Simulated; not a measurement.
# Electron bands of SrAlSiH

SrAlSiH, trigonal, space group P3m1 (No. 156), a = 4.173 Å and c = 4.721 Å. These bands were calculated with the LDA functional (a plane-wave cutoff of 420 eV and 12 × 12 × 8 k-points). Dots are the computed points. Zero is the top of the valence band.

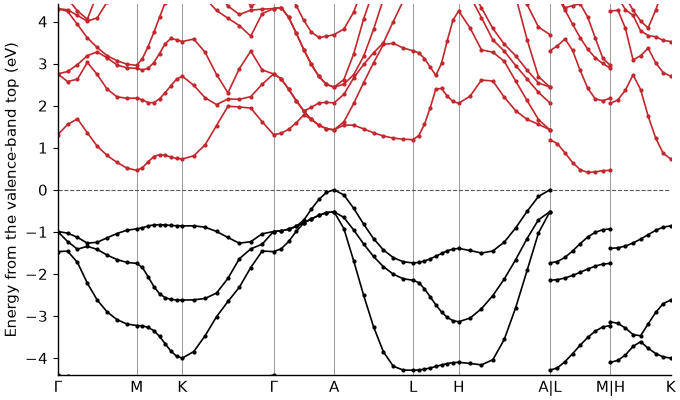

## Questions

1. Where on the path does the valence band peak?
2. Where does the lowest empty state lie?
3. Is the gap on this path direct, and how large is it?

## Answers

1. At A.
2. Between M and L (about 38 % of the way from M).
3. Indirect, 0.41 eV; the smallest vertical gap is 1.39 eV.

LDA as a rule gives too small a gap, so the measured one is probably larger. Whether SrAlSiH takes this structure at room conditions isn't tested here.

Wall times of the underlying runs (LDA, SrAlSiH, 4 atoms, k-mesh 12×12×8, cutoff 420 eV), all on 2 threads of Intel Xeon 6975P-C (Granite Rapids), shared host:

| run | dense mesh | wall time |
| --- | --- | --- |
| cell relaxation | – | 25 s |
| SCF, dense-mesh levels and bands, from a saved state | 18×18×12 | 12 s |
